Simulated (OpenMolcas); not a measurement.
Multiconfigurational calculation, with input and output: Ni³⁺

- system: Ni³⁺, among 5 point charges of −1.25 e at 1.87 Å, square pyramid (C4v), whose field is part of the energies.
- method: state-averaged SS-CASPT2, IPEA shift 0.25, imaginary shift 0.1 hartree, closed shells 3s 3p correlated, active space 7 electrons in the shell 3d, basis ANO-RCC-VTZP, DKH2 scalar Hamiltonian, spin-orbit coupling by RASSI with atomic mean-field integrals (OpenMolcas)

### Input
```
&GATEWAY
Coord
1

Ni 0.0 0.0 0.0
Basis=ANO-RCC-VTZP
Group=NoSym
NoMove
AngMom=0.0 0.0 0.0
AMFI
XField
5 Angstrom 0
1.870000 0.000000 0.000000 -1.250000
0.000000 1.870000 0.000000 -1.250000
-1.870000 0.000000 0.000000 -1.250000
0.000000 -1.870000 0.000000 -1.250000
0.000000 0.000000 1.870000 -1.250000
&SEWARD
&RASSCF
FileOrb=start.orb
Symmetry=1
Spin=4
nActEl=7 0 0
Inactive=9
Ras2=5
CIRoot=10 10 1
SDav=10
CIMx=300
Iter=120 100
PrWF=0.3
OrbListing=Nothing
MaxOrb=0
>>> COPY $Project.JobIph JOB001
&RASSCF
FileOrb=start.orb
Symmetry=1
Spin=2
nActEl=7 0 0
Inactive=9
Ras2=5
CIRoot=40 40 1
SDav=40
CIMx=300
Iter=120 100
PrWF=0.3
OrbListing=Nothing
MaxOrb=0
>>> COPY $Project.JobIph JOB002
&RASSI
NrOfJobIphs=2 10 40
1 2 3 4 5 6 7 8 9 10
1 2 3 4 5 6 7 8 9 10 11 12 13 14 15 16 17 18 19 20 21 22 23 24 25 26 27
28 29 30 31 32 33 34 35 36 37 38 39 40
IphNames
JOB001
JOB002
EJob
SpinOrbit
DIPRint=1.0
SOCoupling=1000.0
Subsets=2
Property=9
'ANGMOM' 1 'ANGMOM' 2 'ANGMOM' 3 'MLTPL  1' 1 'MLTPL  1' 2 'MLTPL  1' 3
'AMFI' 1 'AMFI' 2 'AMFI' 3
SOProperty=3
'ANGMOM' 1 'ANGMOM' 2 'ANGMOM' 3
>>> COPY JOB001 $Project.JobIph
&CASPT2
Multistate=10 1 2 3 4 5 6 7 8 9 10
NoMult
Frozen=5
IPEA=0.25
Imaginary=0.1
MaxIter=60
WThr=0.0 0.3 0.05
PrWF=0.5
NoMix
>>> COPY JOB002 $Project.JobIph
&CASPT2
Multistate=40 1 2 3 4 5 6 7 8 9 10 11 12 13 14 15 16 17 18 19 20 21 22
23 24 25 26 27 28 29 30 31 32 33 34 35 36 37 38 39 40
NoMult
Frozen=5
IPEA=0.25
Imaginary=0.1
MaxIter=60
WThr=0.0 0.3 0.05
PrWF=0.5
NoMix
```

The file start.orb holds starting orbitals from an earlier step. A driver script formed the levels outside the program, from RASSI's spin-orbit matrix and the CASPT2 energies (for multi-state variants, the effective Hamiltonian), averaged over the components of each term or state. The log and the time are those of the CASPT2 step.

Command:
```bash
OMP_NUM_THREADS=1 MOLCAS_MEM=1689 MOLCAS_PROJECT=a pymolcas a.inp > a.log  # once for each step of the input, in one work folder
```

### Log (extracts)
```
--- CASPT2 ---
Orbital specifications:
      -----------------------

      Symmetry species                           1
                                                 a
      Frozen orbitals                            5
      Inactive orbitals                          4
      Active orbitals                            5
      Secondary orbitals                        45
      Deleted orbitals                           0
      Number of basis functions                 59
Type of calculation                        SS-CASPT2
      Fock operator                              state-specific
      IPEA shift                                 0.25
      Real shift                                 0.00
      Imaginary shift                            0.10
      The input orbitals will be transformed to quasi-canonical
Reference energy:       -1522.3365423218
      E2 (Non-variational):      -0.5321865313
      Shift correction:          -0.0000699243
      E2 (Variational):          -0.5322564556
      Total energy:           -1522.8687987774
      Residual norm:              0.0000007018
      Reference weight:           0.95110
      Contributions to the CASPT2 correlation energy
      Active & Virtual Only:         -0.1871471864
      One Inactive Excited:          -0.2543921144
      Two Inactive Excited:          -0.0906472305
Reference energy:       -1522.3335441549
      E2 (Non-variational):      -0.5311763702
      Shift correction:          -0.0000692560
      E2 (Variational):          -0.5312456262
      Total energy:           -1522.8647897811
      Residual norm:              0.0000007512
      Reference weight:           0.95135
      Contributions to the CASPT2 correlation energy
      Active & Virtual Only:         -0.1865391990
      One Inactive Excited:          -0.2541420483
      Two Inactive Excited:          -0.0904951229
::    CASPT2 Root  1     Total energy:  -1522.86879878
::    CASPT2 Root  2     Total energy:  -1522.86478978
::    CASPT2 Root  3     Total energy:  -1522.86478977
::    CASPT2 Root  4     Total energy:  -1522.85935175
::    CASPT2 Root  5     Total energy:  -1522.85740130
::    CASPT2 Root  6     Total energy:  -1522.85740130
::    CASPT2 Root  7     Total energy:  -1522.84937836
::    CASPT2 Root  8     Total energy:  -1522.78654234
::    CASPT2 Root  9     Total energy:  -1522.78654237
::    CASPT2 Root 10     Total energy:  -1522.76300143
--- CASPT2 ---
Orbital specifications:
      -----------------------

      Symmetry species                           1
                                                 a
      Frozen orbitals                            5
      Inactive orbitals                          4
      Active orbitals                            5
      Secondary orbitals                        45
      Deleted orbitals                           0
      Number of basis functions                 59
Type of calculation                        SS-CASPT2
      Fock operator                              state-specific
      IPEA shift                                 0.25
      Real shift                                 0.00
      Imaginary shift                            0.10
      The input orbitals will be transformed to quasi-canonical
Reference energy:       -1522.2361691621
      E2 (Non-variational):      -0.5428762128
      Shift correction:          -0.0000719499
      E2 (Variational):          -0.5429481626
      Total energy:           -1522.7791173247
      Residual norm:              0.0000002223
      Reference weight:           0.94969
      Contributions to the CASPT2 correlation energy
      Active & Virtual Only:         -0.1924608769
      One Inactive Excited:          -0.2582402429
      Two Inactive Excited:          -0.0921750930
Reference energy:       -1522.2344454742
      E2 (Non-variational):      -0.5442680820
      Shift correction:          -0.0000706686
      E2 (Variational):          -0.5443387506
      Total energy:           -1522.7787842247
      Residual norm:              0.0000002683
      Reference weight:           0.94944
      Contributions to the CASPT2 correlation energy
      Active & Virtual Only:         -0.1928411056
      One Inactive Excited:          -0.2593654691
      Two Inactive Excited:          -0.0920615072
::    CASPT2 Root  1     Total energy:  -1522.77911732
::    CASPT2 Root  2     Total energy:  -1522.77878422
::    CASPT2 Root  3     Total energy:  -1522.77692399
::    CASPT2 Root  4     Total energy:  -1522.77692399
::    CASPT2 Root  5     Total energy:  -1522.77500359
::    CASPT2 Root  6     Total energy:  -1522.77316458
::    CASPT2 Root  7     Total energy:  -1522.77262823
::    CASPT2 Root  8     Total energy:  -1522.77262823
::    CASPT2 Root  9     Total energy:  -1522.77245269
::    CASPT2 Root 10     Total energy:  -1522.75507554
::    CASPT2 Root 11     Total energy:  -1522.75507554
::    CASPT2 Root 12     Total energy:  -1522.75578603
::    CASPT2 Root 13     Total energy:  -1522.74515122
::    CASPT2 Root 14     Total energy:  -1522.75268023
::    CASPT2 Root 15     Total energy:  -1522.75505733
::    CASPT2 Root 16     Total energy:  -1522.75505733
::    CASPT2 Root 17     Total energy:  -1522.74224218
::    CASPT2 Root 18     Total energy:  -1522.74224218
::    CASPT2 Root 19     Total energy:  -1522.73898899
::    CASPT2 Root 20     Total energy:  -1522.73439118
::    CASPT2 Root 21     Total energy:  -1522.73249099
::    CASPT2 Root 22     Total energy:  -1522.73249099
::    CASPT2 Root 23     Total energy:  -1522.74288704
::    CASPT2 Root 24     Total energy:  -1522.73092836
::    CASPT2 Root 25     Total energy:  -1522.73770700
::    CASPT2 Root 26     Total energy:  -1522.73608336
::    CASPT2 Root 27     Total energy:  -1522.73608336
::    CASPT2 Root 28     Total energy:  -1522.73599838
::    CASPT2 Root 29     Total energy:  -1522.66888310
::    CASPT2 Root 30     Total energy:  -1522.66888310
```

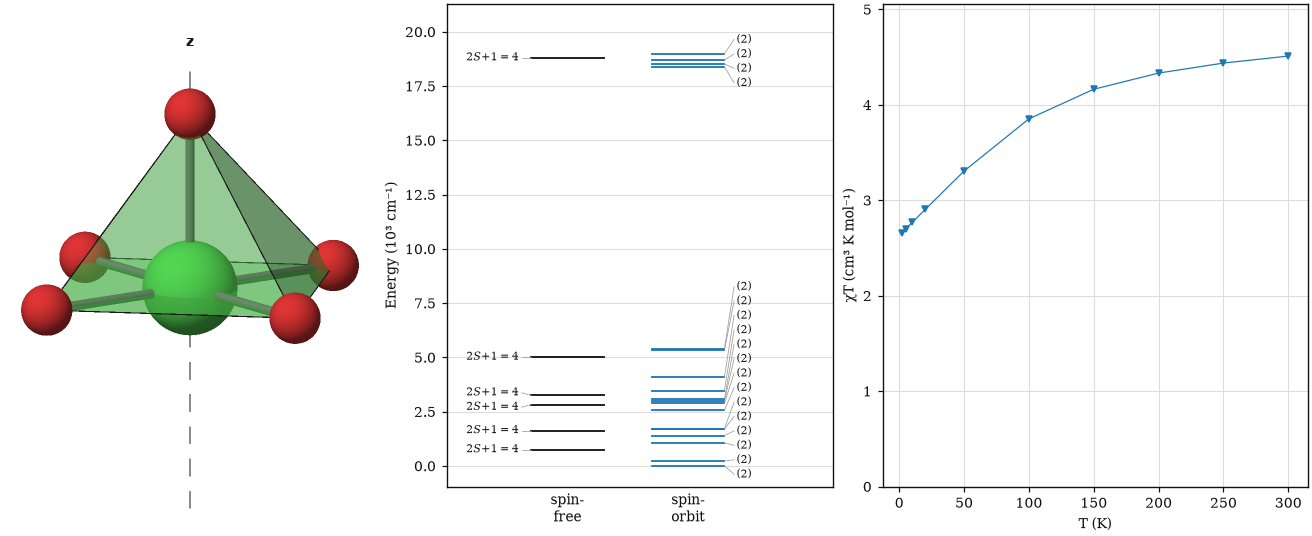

Fig. 1: Ni³⁺ (3d⁷) among 5 point charges of −1.25 e at 1.87 Å, arranged as: square pyramid (C4v), with its levels and susceptibility. Labels give the representation in O, Td, D4 or D3 as the site allows (double group for half-integer spin) where it could be assigned and, in brackets, the degeneracy; spin-free states, where drawn, share the zero of the spin-orbit levels. Powder susceptibility by Van Vleck's formula. The ground level is a Kramers doublet, 100 % from states of spin multiplicity 4. Its principal g values are 1.77, 6.37 and 6.37, easy-plane. The next level lies at 236 cm⁻¹. χT is 2.66 cm³ K mol⁻¹ at 2 K and 4.51 at 300 K, an effective moment of 6.01 μB.

### Summary

```
                                 quantity                      value
                                  outcome                  converged
      energy of the lowest spin-free term        −1522.86880 hartree
    energy of the lowest spin-orbit level        −1522.87223 hartree
                CASPT2 correlation energy            −0.5323 hartree
largest spread among components of a term                   0.0 cm⁻¹
                  lowest reference weight                      0.944
                                 hardware  1 CPU thread, shared host
                                wall time                       12 s
```

### Remarks

To bear in mind: point charges lack covalency, field too small at true ligand charges; small active space favours high spin, ground spin may be wrong.
